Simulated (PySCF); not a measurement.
**PBE/STO-3G run of OCS (carbonyl sulfide)**

Aim: the vertical singlet–triplet gap of OCS (carbonyl sulfide) at PBE/STO-3G, from 2 runs. 

The results are computed with PySCF 2.14.0.

10 further runs of the same task are left out: 10 set aside as unsound or not needed.

### 1 The system as given

OCS has 3 atoms, charge 0, and is taken as a singlet. As SMILES, `O=C=S`. The shape is that of a GFN2-xTB optimisation.

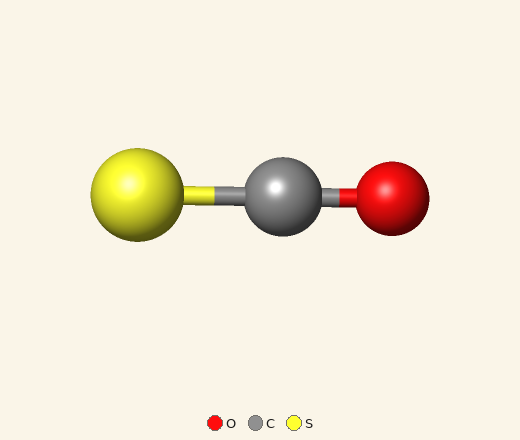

Viewed from a chosen angle; oxygen red, carbon grey, sulfur yellow.

### 2 The energy at PBE/STO-3G

The input, job.py:

```python
from pyscf import gto, dft

system = gto.M(
    atom='''
O      0.917690     0.682680     0.579560
C      0.092740     0.066300     0.058350
S     -1.010430    -0.748980    -0.637910
''',
    verbose=4,
    spin=0,
    charge=0,
    max_memory=1860,
    basis='sto-3g',
)

mf = dft.RKS(system, xc='pbe')
mf.grids.level = 5
mf.conv_tol = 1e-10
mf.kernel()
if not mf.converged:
    mf = mf.newton().run(mf.mo_coeff, mf.mo_occ)

e_tot = mf.e_tot
print('E = %.10f Eh' % e_tot)
```

Started as:

```sh
$ OMP_NUM_THREADS=1 python job.py
```

Log:

```text
PySCF version 2.14.0

[INPUT] num. atoms = 3
[INPUT] num. electrons = 30
[INPUT] charge = 0
[INPUT] spin (= nelec alpha-beta = 2S) = 0
[INPUT] symmetry False subgroup None
[INPUT] Mole.unit = angstrom
[INPUT] Symbol           X                Y                Z      unit          X                Y                Z       unit  Magmom
[INPUT]  1 O      0.917690000000   0.682680000000   0.579560000000 AA    1.734182767252   1.290078230718   1.095209672753 Bohr   0.0
[INPUT]  2 C      0.092740000000   0.066300000000   0.058350000000 AA    0.175253200792   0.125288842059   0.110265519368 Bohr   0.0
[INPUT]  3 S     -1.010430000000  -0.748980000000  -0.637910000000 AA   -1.909435968044  -1.415367072777  -1.205475192121 Bohr   0.0

nuclear repulsion = 80.187879661178
number of shells = 11
number of NR pGTOs = 57
number of NR cGTOs = 19
basis = sto-3g
ecp = {}

******** <class 'pyscf.dft.rks.RKS'> ********
method = RKS
initial guess = minao
damping factor = 0
level_shift factor = 0
DIIS = <class 'pyscf.scf.diis.CDIIS'>
diis_start_cycle = 1
diis_space = 8
diis_damp = 0
SCF conv_tol = 1e-10
SCF conv_tol_grad = None
SCF max_cycles = 50
direct_scf = True
direct_scf_tol = 1e-13
XC library pyscf.dft.libxc version 7.0.0
    S. Lehtola, C. Steigemann, M. J.T. Oliveira, and M. A.L. Marques.,  SoftwareX 7, 1–5 (2018)
XC functionals = pbe
    J. P. Perdew, K. Burke, and M. Ernzerhof.,  Phys. Rev. Lett. 77, 3865 (1996)
    J. P. Perdew, K. Burke, and M. Ernzerhof.,  Phys. Rev. Lett. 78, 1396 (1997)
    J. P. Perdew, K. Burke, and M. Ernzerhof.,  Phys. Rev. Lett. 77, 3865 (1996)
    J. P. Perdew, K. Burke, and M. Ernzerhof.,  Phys. Rev. Lett. 78, 1396 (1997)
radial grids:
    Treutler-Ahlrichs [JCP 102, 346 (1995); DOI:10.1063/1.469408] (M4) radial grids

becke partition: Becke, JCP 88, 2547 (1988); DOI:10.1063/1.454033
pruning grids: <function nwchem_prune>
grids dens level: 5
symmetrized grids: False
atomic radii adjust function: <function treutler_atomic_radii_adjust>
small_rho_cutoff = 0
Set gradient conv threshold to 1e-05
Initial guess from minao.
tot grids = 129008
init E= -505.66900395829
  HOMO = -0.254179222130611  LUMO = 0.00626287322645248  gap/eV = 7.08699
cycle= 1 E= -505.196565122196  delta_E= 0.472  |g|= 0.604  |ddm|= 2.94
  HOMO = -0.107525502365311  LUMO = 0.0809576439519716  gap/eV = 5.12889
cycle= 2 E= -504.495726406076  delta_E= 0.701  |g|= 1.81  |ddm|= 2.32
  HOMO = -0.12959640999138  LUMO = 0.0680903825040255  gap/eV = 5.37933
cycle= 3 E= -505.084069146855  delta_E= -0.588  |g|= 0.831  |ddm|= 2.17
  HOMO = -0.137118814116736  LUMO = 0.0924861950631837  gap/eV = 6.24787
cycle= 4 E= -505.300305212144  delta_E= -0.216  |g|= 0.105  |ddm|= 1.18
  HOMO = -0.13819121771513  LUMO = 0.0874381156545289  gap/eV = 6.13969
cycle= 5 E= -505.303677836804  delta_E= -0.00337  |g|= 0.0127  |ddm|= 0.132
  HOMO = -0.138715284078083  LUMO = 0.0876240166809378  gap/eV = 6.15901
cycle= 6 E= -505.303724746903  delta_E= -4.69e-05  |g|= 0.000705  |ddm|= 0.0147
  HOMO = -0.138737025974899  LUMO = 0.0876508643324747  gap/eV = 6.16033
cycle= 7 E= -505.303724883591  delta_E= -1.37e-07  |g|= 0.000114  |ddm|= 0.00069
  HOMO = -0.138735788595493  LUMO = 0.0876539249522506  gap/eV = 6.16038
cycle= 8 E= -505.303724887054  delta_E= -3.46e-09  |g|= 4.66e-06  |ddm|= 0.000126
  HOMO = -0.138735942655883  LUMO = 0.0876540908058661  gap/eV = 6.16039
cycle= 9 E= -505.303724887061  delta_E= -7.28e-12  |g|= 1.45e-07  |ddm|= 5.74e-06
  HOMO = -0.138735934074004  LUMO = 0.0876540816760948  gap/eV = 6.16039
Extra cycle  E= -505.303724887061  delta_E= 1.14e-13  |g|= 3.77e-07  |ddm|= 5.15e-07
converged SCF energy = -505.303724887061
E = -505.3037248871 Eh
```

Run time: 2.2 s. Hardware: 1 thread of Arm Neoverse V1, shared host; peak memory 0.19 GiB.

### 3 The triplet, same level

The input, calc.py:

```python
from pyscf import gto, dft

system = gto.M(
    atom='O 0.917690 0.682680 0.579560; C 0.092740 0.066300 0.058350; S -1.010430 -0.748980 -0.637910',
    basis='sto-3g',
    max_memory=1860,
    spin=2,
    verbose=3,
)

mf = dft.UKS(system)
mf.xc = 'pbe'
mf.grids.level = 5
mf.conv_tol = 1e-10
mf.kernel()
if not mf.converged:
    mf = mf.newton().run(mf.mo_coeff, mf.mo_occ)

e_final = mf.e_tot
print('E = %.10f Eh' % e_final)
```

Started as:

```sh
$ OMP_NUM_THREADS=1 python calc.py
```

Log:

```text
WARN: HOMO 0.00626287322645463 >= LUMO -0.254179222130612

WARN: HOMO 0.176171097308097 >= LUMO -0.0916316872656436

WARN: HOMO 0.0804453485541385 >= LUMO -0.110215397697673

WARN: HOMO 0.0979010298030654 >= LUMO -0.116402860044019

WARN: HOMO 0.0880972379085949 >= LUMO -0.114111447441112

WARN: HOMO 0.0880450483871695 >= LUMO -0.114091371935247

WARN: HOMO 0.0880240924138329 >= LUMO -0.114041881579371

WARN: HOMO 0.0880206532152712 >= LUMO -0.114035268286887

WARN: HOMO 0.0880189424161303 >= LUMO -0.114035594657867

WARN: HOMO 0.0880191574300295 >= LUMO -0.114035552017681

WARN: HOMO 0.0880192969105862 >= LUMO -0.114035503796776

converged SCF energy = -505.092279169289  <S^2> = 2.0005936  2S+1 = 3.0003957
E = -505.0922791693 Eh
```

It took 3.6 s on 1 thread of Arm Neoverse V1, shared host; peak memory 0.2 GiB.

### 4 What came out

Level: PBE/STO-3G.

| quantity | value |
| --- | --- |
| singlet: total energy | -505.30372 Eh |
| singlet: dipole moment | 0.48 D |
| singlet: HOMO energy | -3.78 eV |
| singlet: LUMO energy | 2.39 eV |
| singlet: HOMO–LUMO gap | 6.16 eV |
| triplet: total energy | -505.09228 Eh |
| triplet: dipole moment | 1.40 D |
| triplet: ⟨S²⟩ | 2.001 |
| vertical energy of the triplet above the singlet | 5.754 eV |

**Reading.** At this shape the triplet lies 5.75 eV (133 kcal/mol) above the singlet. In a minimal basis such a difference can be off by several eV, whatever the method.
